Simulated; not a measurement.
# H₅N₂NbO₂: single points with varied inputs, part 2 of 2

Gaussian basis; the settings change from run to run. The steps go on from the part before.

### 6 B2PLYP/def2-mTZVP

This run has charge +1, multiplicity 2.

in.yaml

```yaml
crystal:
  periodic: [false, false, false]
  atoms:
    - {symbol: N, position_ang: [-1.613580, 0.682702, -0.111823]}
    - {symbol: Nb, position_ang: [-0.048356, -0.526424, -0.162233]}
    - {symbol: N, position_ang: [1.261629, -0.024536, 1.232829]}
    - {symbol: O, position_ang: [-0.600723, -2.088289, 0.199309]}
    - {symbol: O, position_ang: [0.764709, -0.513817, -1.894941]}
    - {symbol: H, position_ang: [-2.553680, 0.372750, 0.085829]}
    - {symbol: H, position_ang: [-1.604840, 1.683193, -0.248012]}
    - {symbol: H, position_ang: [1.542609, -0.640019, 1.981998]}
    - {symbol: H, position_ang: [1.702698, 0.876553, 1.347382]}
    - {symbol: H, position_ang: [1.232735, 0.126586, -2.427438]}
basis:
  gaussian: {orbitals: def2-mTZVP}
total_charge: 1
magnetization: {spin_polarized: true, initial_magnetization: 1}
hamiltonian: {xc: {name: B2PLYP}}
output: {forces: true}
```

Command:

```sh
$ dft run in.yaml --threads 4 --pin off --events-out ev --progress --plain --max-ram 10444MiB
```

The program printed, cut to the lines that bear on the results:

```text
Functional definition: B2PLYP
  name "B2PLYP"
  cite "Grimme, J. Chem. Phys. 124, 034108 (2006) doi:10.1063/1.2148954"
  cite "Becke, Phys. Rev. A 38, 3098 (1988) doi:10.1103/PhysRevA.38.3098"
  cite "Lee, Yang & Parr, Phys. Rev. B 37, 785 (1988) doi:10.1103/PhysRevB.37.785"
[...]
1291 factors; integrals over basis functions are off by at most 1.1e-3 eV
[...]
mean field -8684.54151560 eV, -319.1510141046 hartree, gradient 5.9e-6 eV, S^2 0.872422; 3 other end points of the search recorded, 0 dependent functions left out
4 core orbitals not correlated: weight in the atoms' cores, before any rotation towards them, 1.000 or more for the frozen orbitals, at most 0.000 for the correlated occupied ones
reference -8684.54170640 eV, -319.1510211163 hartree; 20, 19 occupied and 110, 111 virtual orbitals, 1291 factors
second order -37.69242884 eV of doubles, -0.00000000 eV of singles
[...]
Atom 0 at    -1.613580     0.682702    -0.111823 Å, force    -0.819240     0.757245     0.706969 eV/Å
Atom 1 at    -0.048356    -0.526424    -0.162233 Å, force     0.981478    -0.789862    -2.299055 eV/Å
Atom 2 at     1.261629    -0.024536     1.232829 Å, force     0.154089     0.470248     1.166383 eV/Å
Atom 3 at    -0.600723    -2.088289     0.199309 Å, force    -0.338590    -0.904441     0.240608 eV/Å
Atom 4 at     0.764709    -0.513817    -1.894941 Å, force    -0.406209    -0.573870     0.509865 eV/Å
Atom 5 at    -2.553680     0.372750     0.085829 Å, force    -0.578627    -0.079747     0.072464 eV/Å
Atom 6 at    -1.604840     1.683193    -0.248012 Å, force    -0.100327     0.503786    -0.293434 eV/Å
Atom 7 at     1.542609    -0.640019     1.981998 Å, force     0.245117    -0.282678     0.441616 eV/Å
Atom 8 at     1.702698     0.876553     1.347382 Å, force     0.469115     0.369818    -0.040016 eV/Å
Atom 9 at     1.232735     0.126586    -2.427438 Å, force     0.393194     0.529502    -0.505401 eV/Å
Dipole moment:     0.129752     1.271284     0.385547 e Å
```

It took 19 s on 4 threads of AMD EPYC 7B13, shared host; peak memory 0.86 GiB.

Largest force 2.622 eV/Å, ⟨S²⟩ 0.872. The spin excess of 0.12 shows a contaminated determinant.

### 7 B2PLYP/cc-pVTZ-DK

Options: multiplicity 3, a point charge of -1.00 e beside it, high accuracy.

in.yaml, as its differences from that of step 6:

```diff
@@ -14,6 +14,6 @@
 basis:
-  gaussian: {orbitals: def2-mTZVP}
-total_charge: 1
-magnetization: {spin_polarized: true, initial_magnetization: 1}
+  gaussian: {orbitals: cc-pVTZ-DK, point_charges: [{charge: -1.00, position_ang: [5.771, -0.049, -0.505]}]}
+magnetization: {spin_polarized: true, initial_magnetization: 2}
 hamiltonian: {xc: {name: B2PLYP}}
+accuracy: high
 output: {forces: true}
```

The command is unchanged.

The program printed, cut to the lines that bear on the results:

```text
Functional definition: B2PLYP
  name "B2PLYP"
  cite "Grimme, J. Chem. Phys. 124, 034108 (2006) doi:10.1063/1.2148954"
  cite "Becke, Phys. Rev. A 38, 3098 (1988) doi:10.1103/PhysRevA.38.3098"
  cite "Lee, Yang & Parr, Phys. Rev. B 37, 785 (1988) doi:10.1103/PhysRevB.37.785"
[...]
4726 factors; integrals over basis functions are off by at most 2.5e-8 eV
[...]
mean field -111067.18288548 eV, -4081.6436870008 hartree, gradient 1.6e-8 eV, S^2 2.012356; 8 other end points of the search recorded, 0 dependent functions left out
18 core orbitals not correlated: weight in the atoms' cores, before any rotation towards them, 1.000 or more for the frozen orbitals, at most 0.000 for the correlated occupied ones
reference -111067.18291755 eV, -4081.6436881795 hartree; 21, 19 occupied and 228, 230 virtual orbitals, 4726 factors
second order -44.97002277 eV of doubles, -0.00000000 eV of singles
[...]
Relativity: scalar
Atom 0 at    -1.613580     0.682702    -0.111823 Å, force    -1.313504     1.632140     0.455512 eV/Å
Atom 1 at    -0.048356    -0.526424    -0.162233 Å, force    -1.490109    -1.568782    -4.903638 eV/Å
Atom 2 at     1.261629    -0.024536     1.232829 Å, force     2.726573     1.351332     3.619822 eV/Å
Atom 3 at    -0.600723    -2.088289     0.199309 Å, force    -0.871236    -2.253524     1.527200 eV/Å
Atom 4 at     0.764709    -0.513817    -1.894941 Å, force     0.291727     0.245104    -0.892938 eV/Å
Atom 5 at    -2.553680     0.372750     0.085829 Å, force    -0.130202     0.035165    -0.192719 eV/Å
Atom 6 at    -1.604840     1.683193    -0.248012 Å, force    -0.263457     0.212229     0.142636 eV/Å
Atom 7 at     1.542609    -0.640019     1.981998 Å, force     0.443772    -0.075540     0.149641 eV/Å
Atom 8 at     1.702698     0.876553     1.347382 Å, force     0.344590     0.134885     0.152834 eV/Å
Atom 9 at     1.232735     0.126586    -2.427438 Å, force     0.373999     0.211121    -0.150734 eV/Å
Dipole moment:     0.914075     1.119106     0.546173 e Å
```

It took 4.9 min on 4 threads of AMD EPYC 7B13, shared host; peak memory 3.1 GiB.

Largest force 5.360 eV/Å, dipole 7.42 D, ⟨S²⟩ 2.012.

### 8 HSE06/x2c-TZVPPall

Options: multiplicity 3, high accuracy, the search for lower states set to light.

in.yaml, as its differences from that of step 7:

```diff
@@ -14,6 +14,6 @@
 basis:
-  gaussian: {orbitals: cc-pVTZ-DK, point_charges: [{charge: -1.00, position_ang: [5.771, -0.049, -0.505]}]}
+  gaussian: {orbitals: x2c-TZVPPall}
 magnetization: {spin_polarized: true, initial_magnetization: 2}
-hamiltonian: {xc: {name: B2PLYP}}
+hamiltonian: {xc: {name: HSE06}}
 accuracy: high
-output: {forces: true}
+scf: {lower_state_search: light}
```

Same command.

The program printed, cut to the lines that bear on the results:

```text
Functional definition: HSE06
  name "HSE06"
  cite "Heyd, Scuseria & Ernzerhof, J. Chem. Phys. 118, 8207 (2003) doi:10.1063/1.1564060"
  cite "Krukau, Vydrov, Izmaylov & Scuseria, J. Chem. Phys. 125, 224106 (2006) doi:10.1063/1.2404663"
  cite "Heyd & Scuseria, J. Chem. Phys. 120, 7274 (2004) doi:10.1063/1.1668634"
  cite "Ernzerhof & Perdew, J. Chem. Phys. 109, 3313 (1998) doi:10.1063/1.476928"
  cite "Perdew, Burke & Ernzerhof, Phys. Rev. Lett. 77, 3865 (1996) doi:10.1103/PhysRevLett.77.3865"
  parent pbe
[...]
  # The whole range is PBE's own exchange, as in plane waves. The composition of these papers is wPBEh.
[...]
4732 factors; integrals over basis functions are off by at most 4.5e-8 eV
127 factors; integrals over basis functions are off by at most 1.7e-9 eV
[...]
mean field -111082.04629429 eV, -4082.1899071997 hartree, gradient 6.8e-8 eV, S^2 2.013152; 8 other end points of the search recorded, 0 dependent functions left out
reference -111082.04630168 eV, -4082.1899074713 hartree; 39, 37 occupied and 234, 236 virtual orbitals, 4732 factors
Total energy: -111082.04630168 eV, -4082.1899074713 hartree
Relativity: scalar
```

It took 89 s on 4 threads of AMD EPYC 7B13, shared host; peak memory 3 GiB.

⟨S²⟩ 2.013.

### 9 r2SCAN50/def2-SVP

Set apart from the defaults: D3(BJ) with three-body dispersion, high accuracy, the search for lower states set to full.

in.yaml, as its differences from that of step 8:

```diff
@@ -14,6 +14,5 @@
 basis:
-  gaussian: {orbitals: x2c-TZVPPall}
-magnetization: {spin_polarized: true, initial_magnetization: 2}
-hamiltonian: {xc: {name: HSE06}}
+  gaussian: {orbitals: def2-SVP}
+hamiltonian: {xc: {name: r2SCAN50}, dispersion: d3bjatm}
 accuracy: high
-scf: {lower_state_search: light}
+scf: {lower_state_search: full}
```

The command is unchanged.

The program printed, cut to the lines that bear on the results:

```text
Functional definition: r2SCAN50
  name "r2SCAN50"
  cite "Bursch, Neugebauer, Ehlert & Grimme, J. Chem. Phys. 156, 134105 (2022) doi:10.1063/5.0086040"
  cite "Furness, Kaplan, Ning, Perdew & Sun, J. Phys. Chem. Lett. 11, 8208 (2020) doi:10.1021/acs.jpclett.0c02405"
  cite "Furness, Kaplan, Ning, Perdew & Sun, J. Phys. Chem. Lett. 11, 9248 (2020) doi:10.1021/acs.jpclett.0c03077"
  parent r2scan
[...]
2620 factors; integrals over basis functions are off by at most 1.2e-8 eV
[...]
mean field -8697.44717857 eV, -319.6252884711 hartree, gradient 8.3e-8 eV, S^2 0.000000; 2 other end points of the search recorded, 0 dependent functions left out
reference -8697.44717978 eV, -319.6252885156 hartree; 24, 24 occupied and 88, 88 virtual orbitals, 2620 factors
Total energy: -8697.52372419 eV, -319.6281014706 hartree
```

Wall time 16 s (4 threads of AMD EPYC 7B13, shared host); peak memory 0.61 GiB.

### 10 The runs in one table

| level | charge | multiplicity | geometry | functions | energy (eV) | time |
| --- | --- | --- | --- | --- | --- | --- |
| wB97X/def2-SVPD | 0 | 1 | relaxed | 160 | -8704.059 | 24 s |
| BHLYP/def2-TZVP | 0 | 1 | relaxed | 194 | -8707.585 | 1.5 s |
| wB97X-V/cc-pVTZ-DK | 0 | 1 | shaken | 267 | -111079.477 | 1.7 min |
| r2SCAN0/def2-TZVP | 1 | 2 | scaled | 194 | -8688.830 | 85 s |
| B2PLYP/def2-mTZVP | 1 | 2 | relaxed | 134 | -8694.719 | 19 s |
| B2PLYP/cc-pVTZ-DK | 0 | 3 | relaxed, point charge | 267 | -111079.325 | 4.9 min |
| HSE06/x2c-TZVPPall | 0 | 3 | relaxed | 273 | -111082.046 | 89 s |
| r2SCAN50/def2-SVP | 0 | 1 | relaxed | 112 | -8697.524 | 16 s |

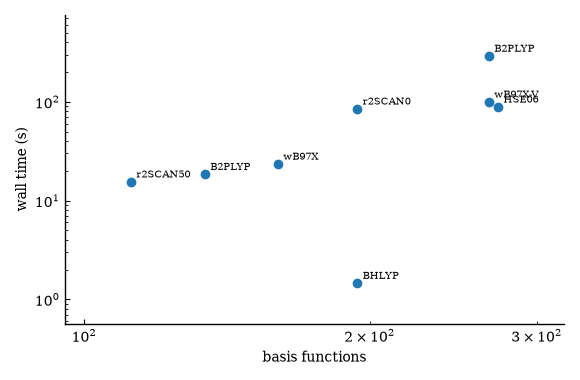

Wall time against the number of basis functions (shared host).

### 11 Summary of results

What follows sums up all 2 parts.

```
                                         quantity                       value
                                             runs                           8
                                         quickest      BHLYP/def2-TZVP, 1.5 s
                                          slowest  B2PLYP/cc-pVTZ-DK, 4.9 min
spread of total energies, same state and geometry                     10.1 eV
```

In words: B2PLYP/cc-pVTZ-DK took 200 times as long as BHLYP/def2-TZVP. The jobs differ in tasks and options as well as level. The totals spread over 10 eV; they can't be compared across methods or bases. At the PBE0-D4/def2-TZVP geometry and in the same state, the sound runs without point charges leave forces up to 0.50 eV/Å (wB97X/def2-SVPD), against 49.9 eV/Å where the atoms were moved.
